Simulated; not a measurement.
**GdAlNi4: single-point calculation**

GdAlNi4 (Cmmm, 6 atoms in the cell), computed with DFT PBE, scalar-relativistic, plane waves, PAW, spin-polarised.

The structure derives from a Materials Project entry. Figures and captions count atoms from 1; the log counts them from 0 in places.

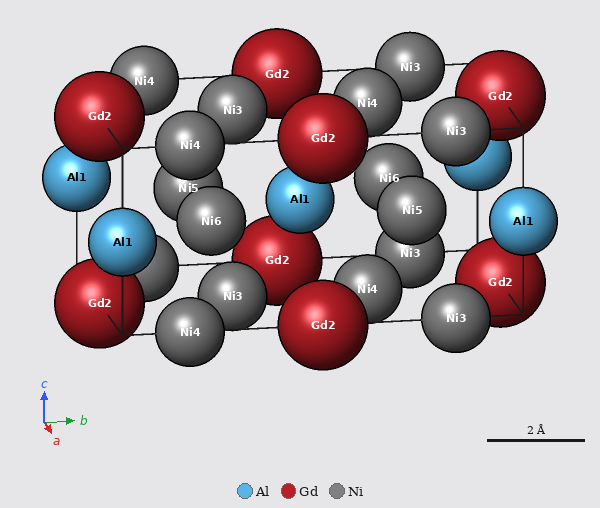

Figure 1. The structure as given in the input (spheres-only view of the cell 2 times as large as that of the calculation, set on its symmetry axes, seen slightly off an axis; atoms are numbered from 1 in the order of the input). An atom can appear more than once, as a periodic image.

The input:
```yaml
crystal:
  lattice:
    - [2.5069096, -4.2090112, 0.0]
    - [2.5069096, 4.2090112, 0.0]
    - [0.0, 0.0, 3.99907566]
  atoms:
    - { symbol: Al, position: [0.0, 0.0, 0.5] }
    - { symbol: Gd, position: [0.5, 0.5, 0.0], spin: 7.0 }
    - { symbol: Ni, position: [0.16831629, 0.83168371, 0.0], spin: 0.8 }
    - { symbol: Ni, position: [0.83168371, 0.16831629, 0.0], spin: 0.8 }
    - { symbol: Ni, position: [0.0, 0.5, 0.5], spin: 0.8 }
    - { symbol: Ni, position: [0.5, 0.0, 0.5], spin: 0.8 }
basis:
  ecutwfc: 420
kpoints:
  mp_grid: { grid: [4, 4, 4] }
hamiltonian:
  xc: pbe
scf:
  occupations: { method: gaussian, width: 0.1 }
  lower_state_search: "off"
output:
  forces: true
  stress: true
  eigenvalues: true
  populations: true
  hubbard: { sites: [{ species: Gd, l: f }] }
magnetization:
  spin_polarized: true
```

Run as:
```bash
dft run input.yaml --threads 8 --pin off --max-ram 14336MiB --backend cpu --events-out ev --progress --plain --runs-dir out
```

The program's output:
```
Gd: projections on atomic orbitals take those of the free atom [Kr 4d10] 4f7 5s2 5p6 5d1 6s2, of charge +0.00 (hamiltonian.pseudopotentials.projection_atoms); the dataset's partial waves leave at most 2.5e-4 of an orbital's norm unspanned inside its sphere
Engine: dft, x86_64-unknown-linux-gnu
Pseudopotentials: kind: paw
Pseudopotential: Al, paw, valence charge 3, recommended cutoff 420 eV (normal), Al.paw
Pseudopotential: Gd, paw, valence charge 18, recommended cutoff 420 eV (normal), Gd.paw
Pseudopotential: Ni, paw, valence charge 18, recommended cutoff 420 eV (normal), Ni.paw
Functional definition: PBE
  parameter kappa = 0.804
  parameter beta = 0.06672455060314922
  exchange = pbe_x(kappa = kappa, mu = beta*pi^2/3)
  correlation = pbe_c(beta = beta)
Crystal: 6 atoms, lattice volume = 84.393 Å³
Basis set: ecut = 420 eV, 1667 PW (Γ), exchange–correlation on 72×72×54 points (8 copies of the dense FFT grid, shifted against one another)
Bands: 62, of which v1, the nominal top of the filled ones, is band 47 counted from 1 (46 counted from 0)
Symmetry: 8 space group operations
Space group: Cmmm (ITA 65), of the structure as read, at distance tolerance 4.4e-5 Å
Magnetic group: BNS 65.481 (UNI 579), of the structure as read, at distance tolerance 4.4e-5 Å
k-points: 21 of 64
Non-local potential: Al, projectors of the file, l = 0: 2, l = 1: 2, l = 2: 1
Non-local potential: Gd, projectors of the file, l = 0: 3, l = 1: 2, l = 2: 2, l = 3: 3
Non-local potential: Ni, projectors of the file, l = 0: 3, l = 1: 2, l = 2: 3, l = 3: 1
PAW form: soft (Blöchl's): semilocal exchange-correlation on the pseudo side does not see the compensation charge
PAW one-centre angular grid: Al, 110 points (default); XC on 64 Gauss nodes
PAW one-centre angular grid: Gd, 590 points (default); XC on 64 Gauss nodes
PAW one-centre angular grid: Ni, 590 points (default); XC on 64 Gauss nodes
Initial density: superposition of atomic densities (chi_scale 0.1, normalization cell, long waves kept (reshape's long-wave potential 0.00 eV rms))
Starting moments: Σ|m| = 10.2 μB on 5 of 6 sites
Initial wavefunctions: pseudopotential atomic-orbital guess
Functional: x = pbe(κ = 0.804, μ = 0.2195149727645171), c = pbe(β = 0.06672455060314922)
iter 1 solved again at ethr=2.12e-3 eV; its pass at ethr=3.10e-3 eV (dr2=1.97e0 eV) is discarded
SCF iter   1: F=—  HF=-33228.608004 eV  |F-HF|=—  |Δ(HF+E_count)|=         —  Δρ=1.75e-1 (↑1.64e-1 ↓1.75e-1)  dr2=1.99e0  dr2_m=2.15e1  M=8.260 μB ∫|m|=8.319 μB  β_m=0.30  ethr=2.12e-3  ⟨swp⟩=1.3  Hψ=11540  notcnv=0
preconditioner: auto → Kerker (q_TF=auto, 2.773 Å⁻¹)  [metal: Δε(μ)=0.036 eV  Ē_g=8.015 eV  σ=0.100 eV  W_gap=0.20  n_scr=26 (ndim 8)  ℏωp=31.0 eV  f_vac=0.000  D(μ)=4.58/eV (n_scr^D=44)]
spin=Collinear: Kerker preconditioning applied to the charge; magnetization (m = ρ↑ − ρ↓) channel mixes plain (no charge-response kernel on spin).
SCF iter   2: F=—  HF=-33230.066340 eV  |F-HF|=—  |Δ(HF+E_count)|=    1.46e0  Δρ=1.37e-1 (↑1.17e-1 ↓1.37e-1)  dr2=2.23e0  dr2_m=1.20e1  M=7.851 μB ∫|m|=7.941 μB  β_m=0.30  ethr=2.12e-3  ⟨swp⟩=2.1  Hψ=4183  notcnv=0
SCF iter   3: F=—  HF=-33230.840561 eV  |F-HF|=—  |Δ(HF+E_count)|=   7.74e-1  Δρ=9.67e-2 (↑8.51e-2 ↓9.67e-2)  dr2=8.86e-1  dr2_m=6.28e0  M=7.755 μB ∫|m|=7.841 μB  β_m=0.30  ethr=2.12e-3  ⟨swp⟩=2.0  Hψ=3417  notcnv=0  defer=237
SCF iter   4: F=—  HF=-33231.273028 eV  |F-HF|=—  |Δ(HF+E_count)|=   4.32e-1  Δρ=7.15e-2 (↑6.16e-2 ↓7.15e-2)  dr2=6.33e-1  dr2_m=3.35e0  M=7.668 μB ∫|m|=7.754 μB  β_m=0.30  ethr=9.53e-4  ⟨swp⟩=2.5  Hψ=2840  notcnv=0  defer=239
SCF iter   5: F=—  HF=-33231.335766 eV  |F-HF|=—  |Δ(HF+E_count)|=   6.27e-2  Δρ=5.14e-2 (↑5.14e-2 ↓4.86e-2)  dr2=3.12e-2  dr2_m=1.91e0  M=7.643 μB ∫|m|=7.718 μB  β_m=0.30  ethr=6.81e-4  ⟨swp⟩=2.9  Hψ=4535  notcnv=0  defer=240
SCF iter   6: F=—  HF=-33231.472489 eV  |F-HF|=—  |Δ(HF+E_count)|=   1.37e-1  Δρ=3.74e-2 (↑3.74e-2 ↓3.50e-2)  dr2=1.43e-2  dr2_m=1.01e0  M=7.581 μB ∫|m|=7.648 μB  β_m=0.30  ethr=3.35e-5  ⟨swp⟩=2.0  Hψ=4749  notcnv=0  defer=238
SCF iter   7: F=—  HF=-33231.555765 eV  |F-HF|=—  |Δ(HF+E_count)|=   8.33e-2  Δρ=2.73e-2 (↑2.73e-2 ↓2.53e-2)  dr2=4.85e-3  dr2_m=5.35e-1  M=7.533 μB ∫|m|=7.596 μB  β_m=0.30  ethr=1.54e-5  ⟨swp⟩=2.3  Hψ=4366  notcnv=0  defer=238
SCF iter   8: F=—  HF=-33231.593863 eV  |F-HF|=—  |Δ(HF+E_count)|=   3.81e-2  Δρ=2.03e-2 (↑2.03e-2 ↓1.83e-2)  dr2=9.11e-3  dr2_m=2.86e-1  M=7.494 μB ∫|m|=7.553 μB  β_m=0.30  ethr=5.22e-6  ⟨swp⟩=2.1  Hψ=3957  notcnv=0  defer=238
SCF iter   9: F=—  HF=-33231.610562 eV  |F-HF|=—  |Δ(HF+E_count)|=   1.67e-2  Δρ=1.58e-2 (↑1.35e-2 ↓1.58e-2)  dr2=7.62e-3  dr2_m=1.64e-1  M=7.461 μB ∫|m|=7.515 μB  β_m=0.30  ethr=5.22e-6  ⟨swp⟩=2.0  Hψ=3879  notcnv=0  defer=238
Mixer restart at iter 9: flushing history
spin-set hold released at iteration 9 (site moments contracting): the magnetisation degrees of freedom join the quasi-Newton model from the next iteration; the mixer history was flushed
SCF iter  10: F=—  HF=-33231.621615 eV  |F-HF|=—  |Δ(HF+E_count)|=   1.11e-2  Δρ=1.11e-2 (↑1.06e-2 ↓1.11e-2)  dr2=5.10e-4  dr2_m=9.09e-2  M=7.434 μB ∫|m|=7.484 μB  β_m=0.65  ethr=5.22e-6  ⟨swp⟩=2.2  Hψ=3419  notcnv=0  defer=238
SCF iter  11: F=—  HF=-33231.656735 eV  |F-HF|=—  |Δ(HF+E_count)|=   3.51e-2  Δρ=1.27e-2 (↑6.01e-3 ↓1.27e-2)  dr2=2.13e-1  dr2_m=9.31e-3  M=7.314 μB ∫|m|=7.349 μB  β_m=0.46  ethr=5.48e-7  ⟨swp⟩=3.3  Hψ=5833  notcnv=0  defer=238
SCF iter  12: F=—  HF=-33231.636083 eV  |F-HF|=—  |Δ(HF+E_count)|=   2.07e-2  Δρ=2.47e-3 (↑2.47e-3 ↓1.86e-3)  dr2=6.17e-4  dr2_m=3.53e-3  M=7.322 μB ∫|m|=7.356 μB  β_m=0.73  ethr=5.48e-7  ⟨swp⟩=3.1  Hψ=6236  notcnv=0  defer=238
SCF iter  13: F=—  HF=-33231.638601 eV  |F-HF|=—  |Δ(HF+E_count)|=   2.52e-3  Δρ=3.88e-3 (↑3.10e-3 ↓3.88e-3)  dr2=2.77e-2  dr2_m=1.33e-3  M=7.284 μB ∫|m|=7.311 μB  β_m=0.66  ethr=5.48e-7  ⟨swp⟩=2.3  Hψ=4455  notcnv=0  defer=238  recentre
SCF iter  14: F=—  HF=-33231.638025 eV  |F-HF|=—  |Δ(HF+E_count)|=   5.76e-4  Δρ=2.97e-3 (↑2.97e-3 ↓2.43e-3)  dr2=1.66e-2  dr2_m=7.12e-4  M=7.272 μB ∫|m|=7.299 μB  β_m=0.58  ethr=5.48e-7  ⟨swp⟩=2.8  Hψ=4785  notcnv=0  defer=238
SCF iter  15: F=—  HF=-33231.637373 eV  |F-HF|=—  |Δ(HF+E_count)|=   6.52e-4  Δρ=4.82e-4 (↑4.82e-4 ↓2.31e-4)  dr2=1.43e-4  dr2_m=7.92e-5  M=7.235 μB ∫|m|=7.260 μB  β_m=0.60  ethr=5.48e-7  ⟨swp⟩=2.0  Hψ=4468  notcnv=0  defer=238
SCF iter  16: F=—  HF=-33231.637384 eV  |F-HF|=—  |Δ(HF+E_count)|=   1.11e-5  Δρ=2.74e-4 (↑2.74e-4 ↓2.67e-4)  dr2=1.18e-4  dr2_m=2.87e-5  M=7.223 μB ∫|m|=7.249 μB  β_m=0.65  ethr=1.54e-7  ⟨swp⟩=2.1  Hψ=3543  notcnv=0  defer=238
SCF iter  17: F=—  HF=-33231.637394 eV  |F-HF|=—  |Δ(HF+E_count)|=   9.89e-6  Δρ=3.07e-4 (↑2.13e-4 ↓3.07e-4)  dr2=1.44e-4  dr2_m=7.42e-6  M=7.217 μB ∫|m|=7.244 μB  β_m=0.82  ethr=1.27e-7  ⟨swp⟩=2.0  Hψ=3512  notcnv=0  defer=238
SCF iter  18: F=—  HF=-33231.637389 eV  |F-HF|=—  |Δ(HF+E_count)|=   4.78e-6  Δρ=1.10e-4 (↑1.10e-4 ↓4.12e-5)  dr2=9.36e-6  dr2_m=2.56e-6  M=7.216 μB ∫|m|=7.244 μB  β_m=0.91  ethr=1.27e-7  ⟨swp⟩=2.2  Hψ=3240  notcnv=0  defer=238
SCF iter  19: F=—  HF=-33231.637396 eV  |F-HF|=—  |Δ(HF+E_count)|=   6.97e-6  Δρ=3.81e-5 (↑3.34e-5 ↓3.81e-5)  dr2=2.74e-6  dr2_m=1.14e-7  M=7.213 μB ∫|m|=7.242 μB  β_m=0.90  ethr=1.01e-8  ⟨swp⟩=2.0  Hψ=3303  notcnv=0  defer=238
SCF iter  20: F=—  HF=-33231.637396 eV  |F-HF|=—  |Δ(HF+E_count)|=   1.93e-7  Δρ=1.62e-5 (↑1.62e-5 ↓1.57e-5)  dr2=5.86e-7  dr2_m=2.10e-8  M=7.213 μB ∫|m|=7.242 μB  β_m=0.84  ethr=2.95e-9  ⟨swp⟩=2.0  Hψ=3243  notcnv=0  defer=238
SCF iter  21: F=-33231.637396 eV  HF=-33231.637396 eV  |F-HF|=6.89e-8  |Δ(HF+E_count)|=   3.62e-8  Δρ=6.18e-6 (↑6.18e-6 ↓4.63e-6)  dr2=6.08e-8  dr2_m=6.49e-9  M=7.213 μB ∫|m|=7.242 μB  ethr=1.08e-10  ⟨swp⟩=10.0  Hψ=11699  notcnv=0
SCF 1 converged in 21 iterations: F = -33231.637396 eV  dr2 = 6.08e-8
  greatest PAW one-centre occupation: 1.001 electrons in one spin orbital (limit 2), on the Ni atom at site 3 (counted from 0), in its partial waves of l = 1
```

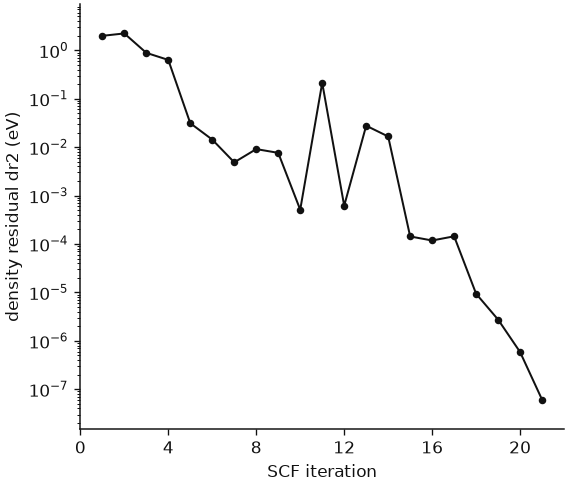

Figure 2. Convergence of the self-consistent field: density residual dr2 against the SCF iteration. The residual falls unevenly and jumps up by a factor of two or more 2 times on the way down.

```
SCF converged after 21 iterations
Magnetization: 7.2130 μB (50.1065 up, 42.8935 down)
Absolute magnetization: 7.2573 μB (∫|ρ↑−ρ↓|, with the PAW one-centre terms)
Spin contamination: 0.0716 ħ² per cell (⟨S²⟩ above its minimum at these occupations)
Per-site moments (μB) at R_I (Å): [(0.0004844822040237519, 1.010422329041567), (6.935560481400212, 1.1517498714542305), (0.017210866782192056, 1.0108968476120481), (0.017210866782193003, 1.0108968476120481), (0.014591837266186833, 1.010422329041567), (0.01459183726618607, 1.010422329041567)]
Free energy (F): -33231.637396 eV
Harris-Foulkes:  -33231.637396 eV  (|F-HF|=6.89e-8)
Internal energy: -33231.612813 eV  (E = F + TS)
E sigma→0 (E₀):  -33231.625104 eV
Entropy (-TS):   -0.024583 eV (-4.097 meV/atom)
Fermi energy:    15.646703 eV
--- Per-component energies (eV) ---
  E_band       = -1236.384950
  E_kinetic    = 1567.187805
  E_local      = -18635.641343  (includes V_loc(G=0)·N_el)
  E_nonlocal   = 2843.861709
  E_hartree    = 7965.611553
  E_xc         = -615.747786
  E_vxc        = -723.883881  (∫ρ·V_xc dr)
  E_paw        = -13441.017990  (= ΣΔE_a)
  E_vpaw       = -2219.099065  (= ΣTr[D̂ρ^β])
  E_aug_tail   = 0.002019  (compensation charges beyond the density's cutoff)
  E_ewald      = -12915.868779
  E_smearing   = -0.024583  (= −TS)
  E_closure    = -0.000000  (closes the sum)
  Σ components = -33231.637396   (vs F -33231.637396, Δ=0.00e0)
--- Forces (eV/Å), atoms counted from 1 ---
  atom   1  Al     0.00000000     0.00000000     0.00000000
  atom   2  Gd     0.00000000     0.00000000     0.00000000
  atom   3  Ni     0.00000000     0.05085604     0.00000000
  atom   4  Ni     0.00000000    -0.05085604     0.00000000
  atom   5  Ni     0.00000000     0.00000000     0.00000000
  atom   6  Ni     0.00000000    -0.00000000     0.00000000
  max |Σ_I F_I| component: 6.94e-18 eV/Å
--- Stress (GPa, compression-positive) ---
        2.854684       0.000000       0.000000
        0.000000       2.801623       0.000000
        0.000000       0.000000       3.021337
  P = ⅓ Tr σ = 2.8925 GPa (28.925 kbar)
--- Band table (eV; the first three rows and the last of 42) ---
  k-point 0 ↑: bands = ["-87.3987", "-87.3849", "-87.3466", "-87.3454", "-47.9267", "-47.9116", "-47.8696", "-47.8522", "-47.7890", "-47.7444", "-47.7237", "-47.7024", "-47.7013", "-47.6817", "-47.6787", "-47.6647", "-28.8412", "-6.3424", "-6.3056", "-6.2808", "6.7793", "11.4655", "11.5775", "11.5788", "11.5847", "11.5983", "11.6118", "11.6145", "11.6754", "12.0799", "12.3045", "12.3584", "12.5611", "12.5853", "12.8002", "13.3040", "13.3468", "13.3978", "13.5842", "13.6347", "13.7643", "14.0436", "14.4952", "14.5017", "14.7182", "14.8566", "14.8607", "15.5837", "15.6109", "16.0128", "16.1985", "16.4856", "16.5683", "16.9839", "18.0712", "18.7173", "19.7080", "21.5142", "22.9715", "23.0066", "24.3855", "24.4844"]
  k-point 1 ↑: bands = ["-87.3969", "-87.3848", "-87.3472", "-87.3466", "-47.9432", "-47.9059", "-47.8492", "-47.8374", "-47.8063", "-47.7721", "-47.7218", "-47.6949", "-47.6851", "-47.6837", "-47.6811", "-47.6658", "-28.8384", "-6.3616", "-6.3340", "-6.2994", "7.4184", "11.0614", "11.5388", "11.5554", "11.5719", "11.5954", "11.6110", "11.6260", "11.6730", "12.0856", "12.1531", "12.5070", "12.8353", "12.9049", "12.9714", "13.2050", "13.5290", "13.5696", "13.6871", "13.7181", "13.8219", "14.0472", "14.2630", "14.4615", "14.6417", "14.7044", "14.8382", "14.8640", "14.9470", "15.5381", "15.9742", "16.0863", "16.2423", "16.9593", "18.2201", "20.2343", "21.3185", "21.4948", "21.7651", "21.8624", "23.2176", "24.7121"]
  k-point 2 ↑: bands = ["-87.3951", "-87.3848", "-87.3490", "-87.3466", "-47.9618", "-47.8728", "-47.8460", "-47.8196", "-47.8182", "-47.8092", "-47.7194", "-47.6912", "-47.6860", "-47.6839", "-47.6716", "-47.6668", "-28.8356", "-6.4405", "-6.3257", "-6.2931", "8.7092", "9.7709", "11.4019", "11.5103", "11.5647", "11.5922", "11.6183", "11.6272", "11.6709", "12.0521", "12.2013", "12.5987", "13.0125", "13.1767", "13.2110", "13.3382", "13.4279", "13.5077", "13.5791", "13.7058", "13.7173", "14.0689", "14.3054", "14.6022", "14.7684", "14.8467", "14.8982", "14.9488", "15.1444", "15.1493", "15.4030", "15.5804", "15.6188", "16.3981", "20.3889", "20.3941", "20.4305", "20.8535", "21.7980", "22.1162", "23.7768", "23.8010"]
  k-point 20 ↓: bands = ["-87.3776", "-87.3674", "-87.3336", "-87.3330", "-47.9431", "-47.8665", "-47.8134", "-47.8040", "-47.8036", "-47.7925", "-47.7141", "-47.6779", "-47.6670", "-47.6643", "-47.6595", "-47.6552", "-25.7650", "-4.2514", "-4.1148", "-4.1102", "10.2633", "10.2688", "10.7245", "11.5147", "12.4657", "12.5288", "12.5566", "12.8220", "13.4400", "13.4551", "13.4935", "13.5596", "13.6141", "13.8021", "14.0815", "14.1598", "14.3664", "14.6717", "14.7629", "14.8778", "15.0222", "15.0630", "15.6199", "15.7029", "16.5655", "16.5714", "16.8016", "16.8401", "16.8908", "16.8922", "16.8934", "17.1204", "17.2423", "17.4329", "19.7007", "19.9506", "21.3735", "21.7198", "22.7719", "24.0656", "24.8478", "24.9520"]
--- Löwdin populations: 6 sites ---
  site symbol       q [e]    m [muB]
     0     Al      3.5931     0.0062
     1     Gd     18.0792     7.1449
     2     Ni     17.6565     0.0119
     3     Ni     17.6565     0.0119
     4     Ni     17.6481     0.0114
     5     Ni     17.6481     0.0114
  spilling = 0.007726 (of n_electrons = 93.000000)
--- Occupation matrices: 1 shell (Löwdin-built; ε = 2.00e-2, provisional) ---
  Gd1 f_4F: site group D2h (mmm)
  Gd1 f_4F up     Tr n = 6.9926  λ = 0.998 0.999 0.999 0.999 0.999 0.999 0.999  [7× z3 0.14 B2u(0.29)]
  Gd1 f_4F dn     Tr n = 0.1328  λ = 0.013 0.015 0.017 0.017 0.019 0.021 0.030  [7× z3 0.14 B2u(0.29)]
  Tr n, λ and their labels are of the run-group-symmetrised matrices; stabiliser: 8 of 16 elements of G0×{1,Θ} (closed), max defect 8.3e-16 at τ = 4.2e-3
```

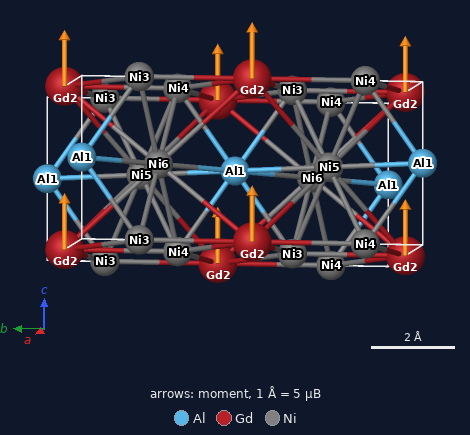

Figure 3. Magnetic moments of the sites as orange arrows (ball-and-stick view of the cell 2 times as large as that of the calculation, set on its symmetry axes, seen at an oblique angle; atoms are numbered from 1 in the order of the input); small moments hardly show. The run is collinear, so the axis drawn is arbitrary. Site moments: Gd2 (6.94 μB). They are counted near the atoms and needn't add up to the moment of the cell.

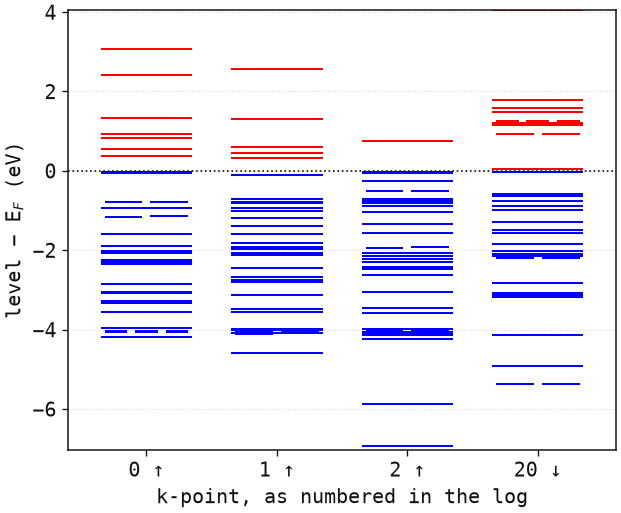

Figure 4. Kohn–Sham levels near the Fermi level (dotted) at the few k-points that the log prints; levels within 0.02 eV of each other stand side by side. The system is metallic on the full mesh.

Key numbers:

```csv
quantity,value
outcome,converged
space group (tolerance 0.01 Å),Cmmm (65)
electrons treated,93
free energy,−33231.6374 eV
Fermi energy,15.647 eV
gap on the k-point mesh,none (metallic)
net moment of the cell,7.21 μB
integrated absolute moment,7.26 μB
pressure,2.89 GPa
largest force (length of the vector),0.051 eV/Å
hardware,"8 threads of Intel Xeon (Granite Rapids), 32 GiB of memory available, shared host"
wall time,2.6 s (CPU time 16 s)
peak memory,0.72 GiB
```

Notes:

The electronic state found may not be the lowest one.
